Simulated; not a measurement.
# AlCF (triplet): one geometry, many settings

What do other methods and options give for AlCF (triplet) at this geometry, and how long do they take?

The runs use an electronic-structure code, Gaussian basis; the settings change from run to run.

37 further runs of the same task are left out: 10 for a known fault of the program, 9 that didn't finish, 18 set aside as unsound or not needed.

### 1 What is computed

The geometry is a PBE0/def2-TZVP stationary point (not a proven minimum).

3 atoms, charge 0, spin multiplicity 3.

Atoms are counted from 1 here; the program's logs count them from 0.

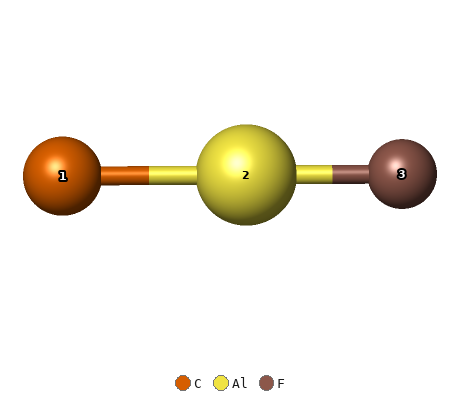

The geometry (carbon orange, aluminium yellow, fluorine brown); atoms are numbered from 1 in the order of the file.

### 2 CCSD on UHF/6-31G

in.yaml reads:

```yaml
crystal:
  periodic: [false, false, false]
  atoms:
    - {symbol: C, position_ang: [0.000000, 0.000000, 1.841767]}
    - {symbol: Al, position_ang: [0.000000, 0.000000, -0.098433]}
    - {symbol: F, position_ang: [0.000000, 0.000000, -1.743333]}
basis:
  gaussian: {orbitals: 6-31G}
magnetization: {spin_polarized: true, initial_magnetization: 2}
correlation: {method: ccsd, electrons: outside_noble_gas}
```

Started as:

```sh
$ dft run in.yaml --threads 1 --pin off --events-out ev --progress --plain --max-ram 2393MiB
```

What it wrote:

```text
Functional definition: HF
  name "HF"
  cite "Fock, Z. Phys. 61, 126 (1930) doi:10.1007/BF01340294"
  parent pbe
  exchange = exact_x
  correlation = 0
345 factors; integrals over basis functions are off by at most 1.4e-4 eV
mean field evaluation 1: about -10312.5319 eV, gradient 2.0e1 eV
mean field evaluation 2: about -10312.6053 eV, gradient 2.0e1 eV
mean field evaluation 4: about -10314.1908 eV, gradient 1.5e0 eV
mean field evaluation 8: about -10314.2617 eV, gradient 6.2e-1 eV
mean field evaluation 16: about -10314.4390 eV, gradient 1.8e-1 eV
mean field evaluation 32: about -10314.2856 eV, gradient 5.3e-1 eV
mean field evaluation 64: about -10314.1219 eV, gradient 5.4e-1 eV
mean field evaluation 96: about -10314.4415 eV, gradient 3.4e-5 eV
mean field evaluation 128: about -10313.7935 eV, gradient 3.3e0 eV
mean field evaluation 160: about -10312.5320 eV, gradient 8.5e0 eV
mean field evaluation 192: about -10312.5979 eV, gradient 1.5e0 eV
mean field evaluation 224: about -10312.2599 eV, gradient 6.0e-1 eV
mean field evaluation 256: about -10312.0265 eV, gradient 2.7e0 eV
mean field evaluation 288: about -10312.3367 eV, gradient 5.3e-1 eV
mean field evaluation 320: about -10312.0287 eV, gradient 2.3e0 eV
mean field evaluation 352: about -10313.1245 eV, gradient 7.4e-2 eV
mean field evaluation 384: about -10313.2321 eV, gradient 2.2e0 eV
mean field evaluation 416: about -10310.1587 eV, gradient 2.0e0 eV
mean field evaluation 448: about -10312.4927 eV, gradient 1.9e0 eV
mean field evaluation 480: about -10310.3240 eV, gradient 6.6e-4 eV
mean field evaluation 512: about -10306.9291 eV, gradient 2.3e1 eV
mean field evaluation 544: about -10312.0245 eV, gradient 2.5e-3 eV
mean field evaluation 576: about -10310.5032 eV, gradient 1.3e-1 eV
mean field evaluation 608: about -10308.3217 eV, gradient 1.1e1 eV
mean field -10314.44153665 eV, -379.0487350924 hartree, gradient 2.4e-6 eV, S^2 2.421453; 12 other end points of the search recorded, 0 dependent functions left out
determinant -10314.44153665 eV, -379.0487350924 hartree, with singles and doubles -10320.36618653 eV, -379.2664619594 hartree
determinant -10313.12486945 eV, -379.0003484651 hartree, with singles and doubles -10318.94240845 eV, -379.2141390802 hartree
determinant -10312.02451144 eV, -378.9599110543 hartree, with singles and doubles -10317.97424009 eV, -379.1785595493 hartree
determinant -10311.65311950 eV, -378.9462626521 hartree, with singles and doubles -10317.48964772 eV, -379.1607511080 hartree
7 core orbitals not correlated: weight in the atoms' cores, before any rotation towards them, 1.000 or more for the frozen orbitals, at most 0.000 for the correlated occupied ones
reference -10314.44153665 eV, -379.0487350924 hartree; 8, 6 occupied and 16, 18 virtual orbitals, 345 factors
second order -5.21625601 eV of doubles, -0.00000000 eV of singles
cycle   1  -5.93292818 eV  change   -8.3e-3 eV  update   8.7e-3
cycle   2  -5.93918156 eV  change   -6.3e-3 eV  update   7.0e-3
cycle   3  -5.94771316 eV  change   -8.5e-3 eV  update   5.4e-3
cycle   4  -5.95120820 eV  change   -3.5e-3 eV  update   3.2e-3
cycle   5  -5.95917049 eV  change   -8.0e-3 eV  update   1.7e-3
cycle   6  -5.96211706 eV  change   -2.9e-3 eV  update   7.0e-4
cycle   7  -5.96255704 eV  change   -4.4e-4 eV  update   2.8e-4
cycle   8  -5.96230538 eV  change    2.5e-4 eV  update   1.6e-4
cycle   9  -5.96209764 eV  change    2.1e-4 eV  update   7.6e-5
cycle  10  -5.96201404 eV  change    8.4e-5 eV  update   4.0e-5
cycle  11  -5.96197316 eV  change    4.1e-5 eV  update   2.1e-5
cycle  12  -5.96196504 eV  change    8.1e-6 eV  update   9.3e-6
WARN: the results are in doubt because among natural orbitals full CI differs from the method by -0.106 eV
Total energy: -10320.40350169 eV, -379.2678332665 hartree
In doubt: among natural orbitals full CI differs from the method by -0.106 eV
```

Run time: 3.1 s. Hardware: 1 thread of Arm Neoverse V2, shared host.

From the report: ⟨S²⟩ of the determinant 2.421 (pure triplet: 2.00); correlation -5.9620 eV; T1 0.067; largest double amplitude 0.13. Mind the lines of doubt at the end of the log.

### 3 CASSCF(4,3)/cc-pVDZ

in.yaml reads:

```yaml
crystal:
  periodic: [false, false, false]
  atoms:
    - {symbol: C, position_ang: [0.000000, 0.000000, 1.841767]}
    - {symbol: Al, position_ang: [0.000000, 0.000000, -0.098433]}
    - {symbol: F, position_ang: [0.000000, 0.000000, -1.743333]}
basis:
  gaussian: {orbitals: cc-pVDZ, fitting: {mean_field: def2-universal-jkfit}}
magnetization: {spin_polarized: false, initial_magnetization: 2}
correlation: {active_space: {window: {electrons: 4, orbitals: 3}}}
accuracy: high
```

Launched as before.

What it wrote:

```text
Functional definition: HF
  name "HF"
  cite "Fock, Z. Phys. 61, 126 (1930) doi:10.1007/BF01340294"
  parent pbe
  exchange = exact_x
  correlation = 0
280 factors; integrals over basis functions are off by at most 1.9e-1 eV
mean field evaluation 1: about -10314.5701 eV, gradient 2.8e1 eV
mean field evaluation 2: about -10315.6361 eV, gradient 2.0e1 eV
mean field evaluation 4: about -10316.2504 eV, gradient 6.8e-1 eV
mean field -10316.25255548 eV, -379.1152888068 hartree, gradient 3.2e-8 eV, S^2 2.000000; 0 other end points of the search recorded, 0 dependent functions left out
reference -10316.25255548 eV, -379.1152888068 hartree; 15, 13 occupied and 31, 33 virtual orbitals, 280 factors
state -10316.25255548 eV, -379.1152888068 hartree
Total energy: -10316.25255548 eV, -379.1152888068 hartree
```

Run time: 2.3 s. Hardware: 1 thread of Arm Neoverse V2, shared host.

From the report: 9 determinants; active occupations 2.00, 1.00, 1.00. With so small a space the active step adds no correlation: the energy is the mean field's.

### 4 CISDTQ/STO-3G

in.yaml reads:

```yaml
crystal:
  periodic: [false, false, false]
  atoms:
    - {symbol: C, position_ang: [0.000000, 0.000000, 1.841767]}
    - {symbol: Al, position_ang: [0.000000, 0.000000, -0.098433]}
    - {symbol: F, position_ang: [0.000000, 0.000000, -1.743333]}
basis:
  gaussian: {orbitals: STO-3G}
magnetization: {spin_polarized: false, initial_magnetization: 2}
correlation: {active_space: {ras: {orbitals: [6, 2, 4], electrons: 14, max_holes: 4, max_particles: 4}, fixed_orbitals: true}}
scf: {lower_state_search: off}
output: {forces: true}
```

Launched as before.

What it wrote:

```text
Functional definition: HF
  name "HF"
  cite "Fock, Z. Phys. 61, 126 (1930) doi:10.1007/BF01340294"
  parent pbe
  exchange = exact_x
  correlation = 0
these checks for a lower state are left out or cut short: starts, cluster_reference, orbital_swaps, neighbouring_geometries, increment
228 factors; integrals over basis functions are off by at most 2.5e-5 eV
mean field evaluation 1: about -10182.3800 eV, gradient 2.1e1 eV
mean field evaluation 2: about -10182.4043 eV, gradient 2.1e1 eV
mean field evaluation 4: about -10184.3401 eV, gradient 2.5e0 eV
mean field evaluation 8: about -10184.3754 eV, gradient 3.6e-2 eV
mean field -10184.37541598 eV, -374.2688933197 hartree, gradient 2.1e-6 eV, S^2 2.000000; 0 other end points of the search recorded, 0 dependent functions left out
reference -10184.37541598 eV, -374.2688933197 hartree; 15, 13 occupied and 4, 6 virtual orbitals, 228 factors
state -10187.14030107 eV, -374.3705009726 hartree
the calculation of the forces begins
Total energy: -10187.14030107 eV, -374.3705009726 hartree
Atom 0 at     0.000000     0.000000     1.841767 Å, force     0.000000     0.000000     0.107509 eV/Å
Atom 1 at     0.000000     0.000000    -0.098433 Å, force    -0.000000    -0.000000    -0.337499 eV/Å
Atom 2 at     0.000000     0.000000    -1.743333 Å, force     0.000000     0.000000     0.229991 eV/Å
Dipole moment:    -0.000000     0.000000    -0.511847 e Å
Checks for a lower state left out: starts, cluster_reference, orbital_swaps, neighbouring_geometries, increment
```

Run time: 2.4 s. Hardware: 1 thread of Arm Neoverse V2, shared host.

From the report: 42,500 determinants.

### 5 CCSD(T)/cc-pVDZ

in.yaml reads:

```yaml
crystal:
  periodic: [false, false, false]
  atoms:
    - {symbol: C, position_ang: [0.000000, 0.000000, 1.841767]}
    - {symbol: Al, position_ang: [0.000000, 0.000000, -0.098433]}
    - {symbol: F, position_ang: [0.000000, 0.000000, -1.743333]}
basis:
  gaussian: {orbitals: cc-pVDZ}
magnetization: {spin_polarized: false, initial_magnetization: 2}
hamiltonian: {xc: {name: PBE0}}
correlation: {method: ccsd_t, electrons: outside_noble_gas, diis_vectors: 2}
output: {forces: true}
```

The command is unchanged.

What it wrote:

```text
Functional definition: PBE0
  name "PBE0"
  cite "Adamo & Barone, J. Chem. Phys. 110, 6158 (1999) doi:10.1063/1.478522"
  cite "Perdew, Burke & Ernzerhof, Phys. Rev. Lett. 77, 3865 (1996) doi:10.1103/PhysRevLett.77.3865"
  parent pbe
  parameter a = 0.25
  parameter kappa = 0.804
  parameter beta = 0.06672455060314922
  exchange = (1 - a)*pbe_x(kappa = kappa, mu = beta*pi^2/3) + a*exact_x
  correlation = pbe_c(beta = beta)
442 factors; integrals over basis functions are off by at most 6.9e-4 eV
mean field evaluation 1: about -10335.9856 eV, gradient 3.9e1 eV
mean field evaluation 2: about -10336.0171 eV, gradient 3.9e1 eV
mean field evaluation 4: about -10338.1951 eV, gradient 2.0e1 eV
mean field evaluation 8: about -10339.8443 eV, gradient 6.4e-1 eV
mean field evaluation 16: about -10339.8469 eV, gradient 5.0e-5 eV
mean field -10339.84690441 eV, -379.9823651372 hartree, gradient 6.6e-6 eV, S^2 2.000000; 0 other end points of the search recorded, 0 dependent functions left out
mean field evaluation 32: about -10316.3402 eV, gradient 2.2e-1 eV
mean field evaluation 64: about -10316.4461 eV, gradient 7.0e-1 eV
7 core orbitals not correlated: weight in the atoms' cores, before any rotation towards them, 1.000 or more for the frozen orbitals, at most 0.000 for the correlated occupied ones
reference -10315.85578260 eV, -379.1007076722 hartree; 8, 6 occupied and 31, 33 virtual orbitals, 442 factors
second order -9.45546010 eV of doubles, -0.33169303 eV of singles
cycle   1  -9.49137501 eV  change    2.8e-1 eV  update   1.1e-1
cycle   2  -9.80633104 eV  change   -3.1e-1 eV  update   4.7e-2
cycle   3  -9.89518421 eV  change   -8.9e-2 eV  update   1.6e-2
cycle   4  -9.89776549 eV  change   -2.6e-3 eV  update   7.4e-3
cycle   5  -9.90366798 eV  change   -5.9e-3 eV  update   3.9e-3
cycle   6  -9.90222881 eV  change    1.4e-3 eV  update   2.4e-3
cycle   7  -9.90166408 eV  change    5.6e-4 eV  update   1.1e-3
cycle   8  -9.90017683 eV  change    1.5e-3 eV  update   6.6e-4
cycle   9  -9.90048829 eV  change   -3.1e-4 eV  update   3.3e-4
cycle  10  -9.90030256 eV  change    1.9e-4 eV  update   1.9e-4
cycle  11  -9.90040474 eV  change   -1.0e-4 eV  update   1.2e-4
cycle  12  -9.90033463 eV  change    7.0e-5 eV  update   7.1e-5
cycle  13  -9.90036088 eV  change   -2.6e-5 eV  update   4.9e-5
cycle  14  -9.90032014 eV  change    4.1e-5 eV  update   3.3e-5
cycle  15  -9.90032469 eV  change   -4.5e-6 eV  update   2.0e-5
cycle  16  -9.90031233 eV  change    1.2e-5 eV  update   1.4e-5
cycle  17  -9.90031635 eV  change   -4.0e-6 eV  update   8.4e-6
cycle  18  -9.90031264 eV  change    3.7e-6 eV  update   5.2e-6
cycle  19  -9.90031458 eV  change   -1.9e-6 eV  update   3.4e-6
cycle  20  -9.90031323 eV  change    1.3e-6 eV  update   2.1e-6
cycle  21  -9.90031422 eV  change   -9.9e-7 eV  update   1.4e-6
cycle  22  -9.90031388 eV  change    3.4e-7 eV  update   9.9e-7
cycle  23  -9.90031463 eV  change   -7.6e-7 eV  update   6.4e-7
perturbative correction -0.35147168 eV, -0.0129163458 hartree
the calculation of the forces begins
Total energy: -10326.10756891 eV, -379.4774538702 hartree
Atom 0 at     0.000000     0.000000     1.841767 Å, force     0.000000     0.000000     0.660097 eV/Å
Atom 1 at     0.000000     0.000000    -0.098433 Å, force    -0.000000    -0.000000     1.002004 eV/Å
Atom 2 at     0.000000     0.000000    -1.743333 Å, force     0.000000    -0.000000    -1.662102 eV/Å
Dipole moment:    -0.000000    -0.000000    -0.273031 e Å
```

Wall time 7.5 s (1 thread of Arm Neoverse V2, shared host).

From the report: correlation -10.2518 eV; T1 0.016; largest double amplitude 0.11. The orbitals are Kohn-Sham ones, so correlation energy and T1 don't compare with those on Hartree-Fock orbitals.

### 6 CCSD on ROHF/def2-SVP

in.yaml reads:

```yaml
crystal:
  periodic: [false, false, false]
  atoms:
    - {symbol: C, position_ang: [0.000000, 0.000000, 1.841767]}
    - {symbol: Al, position_ang: [0.000000, 0.000000, -0.098433]}
    - {symbol: F, position_ang: [0.000000, 0.000000, -1.743333]}
basis:
  gaussian: {orbitals: def2-SVP}
magnetization: {spin_polarized: false, initial_magnetization: 2}
correlation: {method: ccsd, electrons: outside_noble_gas}
accuracy: high
scf: {lower_state_search: light}
output: {forces: true}
```

Launched as before.

What it wrote:

```text
Functional definition: HF
  name "HF"
  cite "Fock, Z. Phys. 61, 126 (1930) doi:10.1007/BF01340294"
  parent pbe
  exchange = exact_x
  correlation = 0
836 factors; integrals over basis functions are off by at most 4.1e-9 eV
mean field evaluation 1: about -10309.0288 eV, gradient 2.8e1 eV
mean field evaluation 2: about -10309.0660 eV, gradient 2.8e1 eV
mean field evaluation 4: about -10310.7235 eV, gradient 1.4e0 eV
mean field evaluation 8: about -10310.7420 eV, gradient 2.4e-1 eV
mean field evaluation 16: about -10310.7425 eV, gradient 1.5e-8 eV
mean field evaluation 32: about -10307.0668 eV, gradient 1.4e1 eV
mean field evaluation 64: about -10309.2050 eV, gradient 4.2e-3 eV
mean field evaluation 96: about -10307.2217 eV, gradient 3.6e-3 eV
mean field evaluation 128: about -10304.0794 eV, gradient 3.7e0 eV
mean field evaluation 160: about -10308.5800 eV, gradient 5.6e-1 eV
mean field -10310.74246169 eV, -378.9127965948 hartree, gradient 2.7e-8 eV, S^2 2.000000; 4 other end points of the search recorded, 0 dependent functions left out
mean field evaluation 192: about -10311.0273 eV, gradient 2.7e-3 eV
mean field evaluation 224: about -10310.9282 eV, gradient 1.8e0 eV
mean field evaluation 256: about -10308.7910 eV, gradient 9.1e-1 eV
determinant -10310.74246169 eV, -378.9127965948 hartree, with singles and doubles -10320.23232722 eV, -379.2615427204 hartree
determinant -10309.20504271 eV, -378.8562974895 hartree, with singles and doubles -10318.75028276 eV, -379.2070785912 hartree
determinant -10308.59418195 eV, -378.8338487706 hartree, with singles and doubles -10317.79640430 eV, -379.1720242044 hartree
7 core orbitals not correlated: weight in the atoms' cores, before any rotation towards them, 1.000 or more for the frozen orbitals, at most 0.000 for the correlated occupied ones
reference -10310.74246169 eV, -378.9127965948 hartree; 8, 6 occupied and 31, 33 virtual orbitals, 836 factors
second order -8.81986844 eV of doubles, -0.06835915 eV of singles
cycle   1  -9.49113060 eV  change   -1.3e-3 eV  update   2.0e-3
cycle   2  -9.49115935 eV  change   -2.9e-5 eV  update   1.4e-3
cycle   3  -9.49161361 eV  change   -4.5e-4 eV  update   9.5e-4
cycle   4  -9.49191576 eV  change   -3.0e-4 eV  update   2.9e-4
cycle   5  -9.49228054 eV  change   -3.6e-4 eV  update   1.1e-4
cycle   6  -9.49233562 eV  change   -5.5e-5 eV  update   6.2e-5
cycle   7  -9.49228052 eV  change    5.5e-5 eV  update   2.7e-5
cycle   8  -9.49225446 eV  change    2.6e-5 eV  update   9.3e-6
cycle   9  -9.49225316 eV  change    1.3e-6 eV  update   3.4e-6
cycle  10  -9.49225664 eV  change   -3.5e-6 eV  update   1.7e-6
cycle  11  -9.49225736 eV  change   -7.3e-7 eV  update   1.2e-6
cycle  12  -9.49225654 eV  change    8.3e-7 eV  update   8.9e-7
cycle  13  -9.49225630 eV  change    2.4e-7 eV  update   4.6e-7
cycle  14  -9.49225639 eV  change   -9.4e-8 eV  update   2.7e-7
cycle  15  -9.49225639 eV  change   -3.3e-9 eV  update   1.5e-7
cycle  16  -9.49225646 eV  change   -6.3e-8 eV  update   7.4e-8
cycle  17  -9.49225646 eV  change    1.0e-9 eV  update   4.1e-8
cycle  18  -9.49225616 eV  change    2.9e-7 eV  update   7.8e-8
cycle  19  -9.49225617 eV  change   -1.0e-8 eV  update   2.6e-8
cycle  20  -9.49225618 eV  change   -5.3e-9 eV  update   1.2e-8
cycle  21  -9.49225618 eV  change   9.4e-10 eV  update   7.4e-9
cycle  22  -9.49225618 eV  change   -4.5e-9 eV  update   3.4e-9
cycle  23  -9.49225618 eV  change   -1.7e-9 eV  update   1.5e-9
the calculation of the forces begins
Total energy: -10320.23471787 eV, -379.2616305754 hartree
Atom 0 at     0.000000     0.000000     1.841767 Å, force    -0.000000    -0.000000     0.250928 eV/Å
Atom 1 at     0.000000     0.000000    -0.098433 Å, force    -0.000000    -0.000000     0.297255 eV/Å
Atom 2 at     0.000000     0.000000    -1.743333 Å, force     0.000000     0.000000    -0.548182 eV/Å
Dipole moment:    -0.000000    -0.000000    -0.353516 e Å
```

Run time: 12 s. Hardware: 1 thread of Arm Neoverse V2, shared host.

From the report: correlation -9.4923 eV; T1 0.029; largest double amplitude 0.11.

### 7 CISD/cc-pVDZ

in.yaml reads:

```yaml
crystal:
  periodic: [false, false, false]
  atoms:
    - {symbol: C, position_ang: [0.000000, 0.000000, 1.841767]}
    - {symbol: Al, position_ang: [0.000000, 0.000000, -0.098433]}
    - {symbol: F, position_ang: [0.000000, 0.000000, -1.743333]}
basis:
  gaussian: {orbitals: cc-pVDZ}
magnetization: {spin_polarized: false, initial_magnetization: 2}
correlation: {active_space: {ras: {orbitals: [6, 2, 31], electrons: 14, max_holes: 2, max_particles: 2}, fixed_orbitals: true}}
scf: {lower_state_search: full}
output: {forces: true}
```

Launched as before.

What it wrote:

```text
Functional definition: HF
  name "HF"
  cite "Fock, Z. Phys. 61, 126 (1930) doi:10.1007/BF01340294"
  parent pbe
  exchange = exact_x
  correlation = 0
442 factors; integrals over basis functions are off by at most 6.9e-4 eV
mean field evaluation 1: about -10314.5669 eV, gradient 2.8e1 eV
mean field evaluation 2: about -10314.5705 eV, gradient 2.8e1 eV
mean field evaluation 4: about -10316.2411 eV, gradient 1.3e0 eV
mean field evaluation 8: about -10316.2542 eV, gradient 8.6e-4 eV
mean field evaluation 16: about -10276.8774 eV, gradient 9.3e1 eV
mean field evaluation 32: about -10257.3347 eV, gradient 1.8e2 eV
mean field evaluation 64: about -10313.2635 eV, gradient 8.4e0 eV
mean field evaluation 96: about -10312.0628 eV, gradient 2.8e1 eV
mean field evaluation 128: about -10313.9520 eV, gradient 2.1e-1 eV
mean field evaluation 160: about -10313.9530 eV, gradient 9.2e-5 eV
mean field evaluation 192: about -10313.9418 eV, gradient 5.4e-1 eV
mean field evaluation 224: about -10313.9530 eV, gradient 2.1e-2 eV
mean field -10316.25424476 eV, -379.1153508865 hartree, gradient 2.9e-6 eV, S^2 2.000000; 9 other end points of the search recorded, 0 dependent functions left out
reference -10316.25424476 eV, -379.1153508865 hartree; 15, 13 occupied and 31, 33 virtual orbitals, 442 factors
state -10324.96048562 eV, -379.4352993371 hartree
the calculation of the forces begins
Total energy: -10324.96048562 eV, -379.4352993371 hartree
Atom 0 at     0.000000     0.000000     1.841767 Å, force     0.000000    -0.000000     0.382887 eV/Å
Atom 1 at     0.000000     0.000000    -0.098433 Å, force    -0.000000    -0.000000     0.929785 eV/Å
Atom 2 at     0.000000     0.000000    -1.743333 Å, force     0.000000     0.000000    -1.312672 eV/Å
Dipole moment:     0.000000     0.000000    -0.362951 e Å
```

It took 12 s on 1 thread of Arm Neoverse V2, shared host.

From the report: 76,354 determinants.

(Part 1 of 2 ends here.)
